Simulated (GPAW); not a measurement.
**Second-order optical response of KS3Br (model structure)**

Wanted: χ(2) of KS3Br (model structure) below and across the gap. The structure is a model built here, which may or may not match a known phase. It was built so: All Cl replaced by Br and O replaced by S in the R3m structure of KClO3. The cell given below was relaxed beforehand with the unnamed code.

Main program and level: GPAW 26.7.0; DFT, LDA, plane-wave PAW (GPAW data sets), scalar-relativistic, independent-particle second-harmonic generation.

## Step 1: The structure

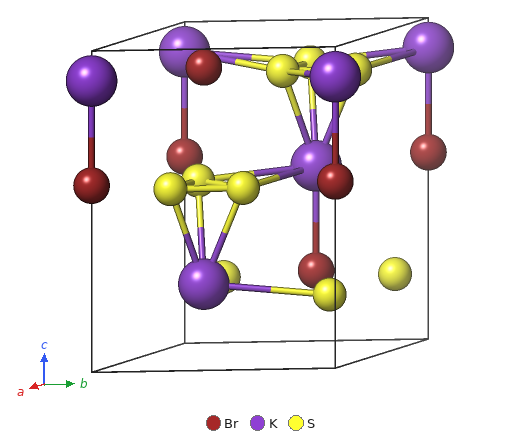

The cell as given, slightly off an axis (bromine red, potassium purple, sulfur yellow). This picture shows the conventional cell, with its axes. Bonds to atoms that aren't drawn are left out. Some periodic images of atoms are drawn too.

## Step 2: Ground state

First the ground state: is it a metal or has it a gap?

This step: DFT, LDA, plane-wave PAW (GPAW data sets), scalar-relativistic, ground state (GPAW 26.7.0).

File gs.py:

```python
from ase import Atoms
from ase.dft.bandgap import bandgap
from gpaw import GPAW, PW, FermiDirac

atoms = Atoms(['Br', 'K', 'S', 'S', 'S'],
              cell=[[3.56844815, 2.06024450, 3.13351222],
                    [-3.56844815, 2.06024450, 3.13351222],
                    [0.00000000, -4.12048900, 3.13351222]],
              scaled_positions=[[0.58119063, 0.58119063, 0.58119063],
                                [0.90672641, 0.90672641, 0.90672641],
                                [0.31150227, 0.31150227, 0.01404242],
                                [0.31150227, 0.01404242, 0.31150227],
                                [0.01404242, 0.31150227, 0.31150227]],
              pbc=[True, True, True])
atoms.calc = GPAW(mode=PW(400), xc='LDA', kpts={'size': (5, 5, 5), 'gamma': True},
                  occupations=FermiDirac(0.05), maxiter=150, txt='gs.txt')
print('energy (eV)', atoms.get_potential_energy())
print('Fermi level (eV)', atoms.calc.get_fermi_level())
print('valence electrons', atoms.calc.get_number_of_electrons())
print('gap (eV)', bandgap(atoms.calc, output=None)[0])
print('direct gap (eV)', bandgap(atoms.calc, direct=True, output=None)[0])
atoms.calc.write('gs.gpw')
```

The run is started by

```sh
OMP_NUM_THREADS=1 python gs.py
```

Numbers of over 12 decimals in the logs are rounded to 6 here.

What it wrote:

```text
__  _  _
 | _ |_)|_||  |
 |__||  | ||/\| - 26.7.0

Versions:
  Python: 3.12.14
  ASE:    3.29.0
  Numpy:  2.5.5
  Scipy:  1.18.1
  Libxc:  7.0.0

Input parameters:
  mode=PW(ecut=400.0),
  kpts=MonkhorstPack(size=(5, 5, 5), gamma=True),
  maxiter=150,
  occupations=Occupations(name='fermi-dirac', width=0.05, fixmagmom=False),
  xc=XC(name='LDA')

Diagonalizing LCAO Hamiltonian
Converting LCAO to pw mode

          K

[...]
|         19 |         5.253 |     0.000 |
|         20 |         6.281 |     0.000 |

Gap: 1.235 eV
Transition (v -> c):
  (s=0, k=14, n=16, [0.40, 0.40, -0.40]) -> (s=0, k=9, n=17, [0.40, 0.00, 0.00])
Direct/indirect transitions are different
Direct gap: 1.428 eV
Transition at: (s=0, k=9, n=16, [0.40, 0.00, 0.00])

--- standard output ---
energy (eV) -18.738251
Fermi level (eV) 2.980363
valence electrons 34.0
gap (eV) 1.234957
direct gap (eV) 1.427694
[key lines of the parts left out:]
Converged in 9 steps
Free energy:     -18.738252
dipole moment: (-0.000000, 0.000000, -14.499021)  # |e|*Ang
```

It took 16 s on 1 thread of Arm Neoverse V1, shared host; peak memory 0.17 GiB.

Read-outs, printed or worked out from the files:

```
energy                 : -18.74 eV
Fermi energy           : 2.980 eV
gap on the k-mesh      : 1.235 eV
direct gap on the mesh : 1.428 eV
electrons              : 34
```

There is a gap, 1.23 eV on this mesh (points off the mesh can give less).

## Step 3: Momentum matrix elements

Second-order sums need momentum matrix elements between all pairs of bands on a mesh that isn't folded by the point group.

This step: DFT, LDA, plane-wave PAW (GPAW data sets), scalar-relativistic, bands at fixed density, momentum matrix elements (GPAW 26.7.0).

File nlo.py:

```python
from ase.dft.bandgap import bandgap
from gpaw import GPAW, FermiDirac
from gpaw.nlopt.matrixel import make_nlodata

calc = GPAW('gs.gpw').fixed_density(kpts={'size': (6, 6, 6), 'gamma': True}, nbands=42, convergence={'bands': 36},
                                    occupations=FermiDirac(0.001), symmetry={'point_group': False, 'time_reversal': True}, txt='nlo.txt')
print('gap (eV)', bandgap(calc, output=None)[0])
print('direct gap (eV)', bandgap(calc, direct=True, output=None)[0])
calc.write('nlo.gpw', mode='all')
make_nlodata('nlo.gpw', ni=0, nf=36).write('mml.npz')
```

The run is started by

```sh
OMP_NUM_THREADS=1 python nlo.py
```

What it wrote:

```text
Diagonalizing LCAO Hamiltonian
Converting LCAO to pw mode
convergence criteria:
- Maximum integral of absolute [eigenst]ate change: 4e-08 eV^2 / valence electron
maximum number of iterations: 150

SCF iterations
|iter     |      energy | eigst |  dens |
|iter:   1||             | +2.79 |       |
|iter:   2||             | +1.51 |       |
|iter:   3||             | +0.69 |       |
[...]
|iter:  15||             | -6.56 |       |
|iter:  16||             | -7.06 |       |
|iter:  17||             | -7.49c|       |
SCF steps: 17
  __  _  _
 | _ |_)|_||  |
[...]
Timing:                                       incl.     excl.
--------------------------------------------------------------------
Compute the momentum matrix elements:         8.200     0.005   0.1% |
 Contribution from PAW corrections:           2.595     2.595  31.6% |------------|
 Contribution from pseudo wave functions:     5.601     5.601  68.3% |--------------------------|
Get energies and fermi levels:                0.000     0.000   0.0% |
Other:                                        0.000     0.000   0.0% |
--------------------------------------------------------------------
Total:                                                  8.200 100.0%
```

It took 5.3 min on 1 thread; peak memory 0.45 GiB.

This step gave:

```
direct gap on the mesh : 1.342 eV
```

## Step 4: Second-harmonic generation

The second-order response, which needs sums over three bands.

This step: DFT, LDA, plane-wave PAW (GPAW data sets), scalar-relativistic, independent-particle second-harmonic generation (GPAW 26.7.0).

File shg.py:

```python
import numpy as np
from gpaw.mpi import world
from gpaw.nlopt.basic import NLOData
from gpaw.nlopt.shg import get_shg

nlodata = NLOData.load('mml.npz', comm=world)
w = np.linspace(0.05, 6, 121)
for pol in ['xxy', 'xxz', 'zxx', 'zzz']:
    x = get_shg(nlodata, freqs=w, eta=0.05, pol=pol, eshift=0, gauge='lg', out_name=f'shg_{pol}.npy')
    np.savetxt(f'shg_{pol}.txt', np.c_[w, x[1].real * 1e12, x[1].imag * 1e12], fmt='%.5g', header='eV, Re and Im chi(2) in pm/V')
```

The run is started by

```sh
OMP_NUM_THREADS=1 python shg.py
```

What it wrote:

```text

--- standard output ---
Calculating SHG spectrum (in 1 cores).
Calculation in the lg gauge for element xxy.
At least 39.87 MB of memory is required.
63.603271484375s |----------------------------------------| Time: 31.742s
Timing:                                   incl.     excl.
----------------------------------------------------------------
Compute generalized derivative:           0.039     0.039   0.1% |
Gather data from cores:                   0.000     0.000   0.0% |
Load and distribute the data:             0.000     0.000   0.0% |
[...]
Timing:                                   incl.     excl.
----------------------------------------------------------------
Compute generalized derivative:           0.013     0.013   0.0% |
Gather data from cores:                   0.000     0.000   0.0% |
Load and distribute the data:             0.000     0.000   0.0% |
Position matrix elements calculation:     0.012     0.012   0.0% |
Sum over bands:                          31.608    31.608  99.9% |---------------------------------------|
Other:                                    0.006     0.006   0.0% |
----------------------------------------------------------------
Total:                                             31.638 100.0%
```

The job ended after 2.1 min (1 thread; peak memory 0.1 GiB).

Numbers from this step:

- largest chi(2) component at low energy: 236.8 pm/V
- largest chi(2) at a resonance: 1167 pm/V

The |χ(2)(−2ω;ω,ω)| by pump photon energy:

```
pump photon energy (eV)  xxy (pm/V)  xxz (pm/V)  zxx (pm/V)  zzz (pm/V)
                      1         586        54.8        11.0         127
                      2         566        83.9        75.7        36.9
                      3         819         112         168        54.1
                      4         852         119         172        45.2
                      5        69.2        10.4        74.1        64.4
                      6         133        19.8        76.5        43.2
```

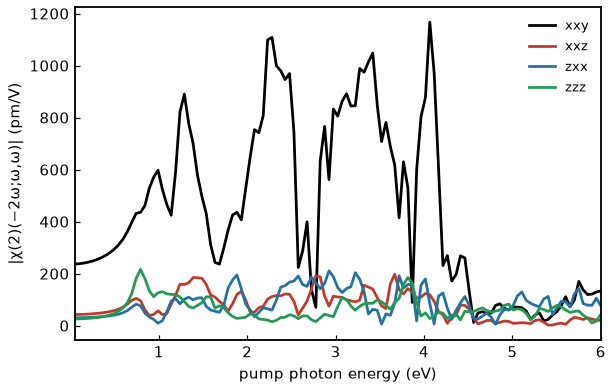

|χ(2)(−2ω;ω,ω)| against pump photon energy.

## Step 5: Scissors in SHG of 1 eV

A scissors shift moves all empty bands up rigidly, as a cheap stand-in for the quasiparticle correction.

File shg.py:

```python
import numpy as np
from gpaw.mpi import world
from gpaw.nlopt.basic import NLOData
from gpaw.nlopt.shg import get_shg

nlodata = NLOData.load('mml.npz', comm=world)
w = np.linspace(0.05, 6, 121)
for pol in ['xxy', 'xxz']:
    x = get_shg(nlodata, freqs=w, eta=0.2, pol=pol, eshift=1, gauge='lg', out_name=f'shg_{pol}.npy')
    np.savetxt(f'shg_{pol}.txt', np.c_[w, x[1].real * 1e12, x[1].imag * 1e12], fmt='%.5g', header='eV, Re and Im chi(2) in pm/V')
```

The run is started by

```sh
OMP_NUM_THREADS=1 python shg.py
```

What it wrote:

```text

--- standard output ---
Calculating SHG spectrum (in 1 cores).
Calculation in the lg gauge for element xxy.
At least 39.87 MB of memory is required.
64.057728s |----------------------------------------| Time: 31.932s
Timing:                                   incl.     excl.
----------------------------------------------------------------
Compute generalized derivative:           0.039     0.039   0.1% |
Gather data from cores:                   0.000     0.000   0.0% |
Load and distribute the data:             0.000     0.000   0.0% |
[...]
Timing:                                   incl.     excl.
----------------------------------------------------------------
Compute generalized derivative:           0.038     0.038   0.1% |
Gather data from cores:                   0.000     0.000   0.0% |
Load and distribute the data:             0.000     0.000   0.0% |
Position matrix elements calculation:     0.014     0.014   0.0% |
Sum over bands:                          31.913    31.913  99.8% |---------------------------------------|
Other:                                    0.005     0.005   0.0% |
----------------------------------------------------------------
Total:                                             31.970 100.0%
```

Wall time 65 s (1 thread); peak memory 0.1 GiB.

Numbers from this step:

| Quantity | Value |
| --- | --- |
| largest chi(2) component at low energy | 123.1 pm/V |
| largest chi(2) at a resonance | 484.0 pm/V |

The |χ(2)(−2ω;ω,ω)| by pump photon energy:

```csv
pump photon energy (eV),xxy (pm/V),xxz (pm/V)
0.5,135,23.1
1.0,187,33.8
1.5,302,40.9
2.0,314,84.7
2.5,408,55.5
3.0,409,31.5
3.5,349,65.7
4.0,348,31.1
4.5,367,58.8
5.0,128,8.65
5.5,87.5,6.34
6.0,37.5,9.11
```

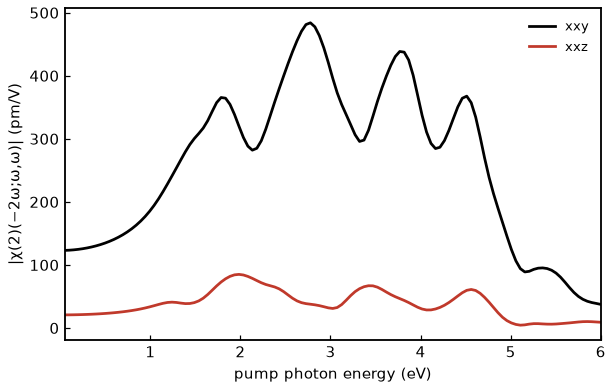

|χ(2)(−2ω;ω,ω)|, plotted against pump photon energy.

The low-energy χ(2) xxy goes from 237 to 123 pm/V, at about the same cost with the bands' step included (this step alone took 65 s, against 2.1 min).

## Step 6: Outcome

| Quantity | Value |
| --- | --- |
| largest chi(2) component at low energy (second-harmonic generation, xxy) | 237 pm/V |
| largest chi(2) component at low energy (scissors in SHG of 1 eV, xxy) | 123 pm/V |

In words: χ(2) at low energy, read on the largest component that both runs hold, moves in “scissors in SHG of 1 eV” (-48 %). The largest component at low energy is 237 pm/V; the highest resonance of the components run reaches 1167 pm/V on the program's fine grid, a height that hangs on mesh and broadening. Heights and fine structure depend on the k-mesh and the broadening typed. These are independent-particle sums without local fields or excitons; the scissors shift is typed, and χ(2) falls as the gap grows. Far below the gap xxz and zxx should agree (Kleinman symmetry); they don't here, so these values are doubtful. Second-order sums converge slowly in k, and this mesh is coarse, so single components can be off by a large factor. Besides steps told in other documents, this task had 1 run with a known fault of program or setting; those not told in a step above aren't shown.

[Machine, clock and banner lines and Python warnings are left out of the logs.]

[Logs are printed without paths, hosts, clocks, repeated set-up lines and the standing remarks that a program may print on its own settings, such as how far it seeks lower states.]

[Hosts, paths, dates, database ids (printed as entryN), source tags and the programs' standing remarks are cut or masked in the printed files.]
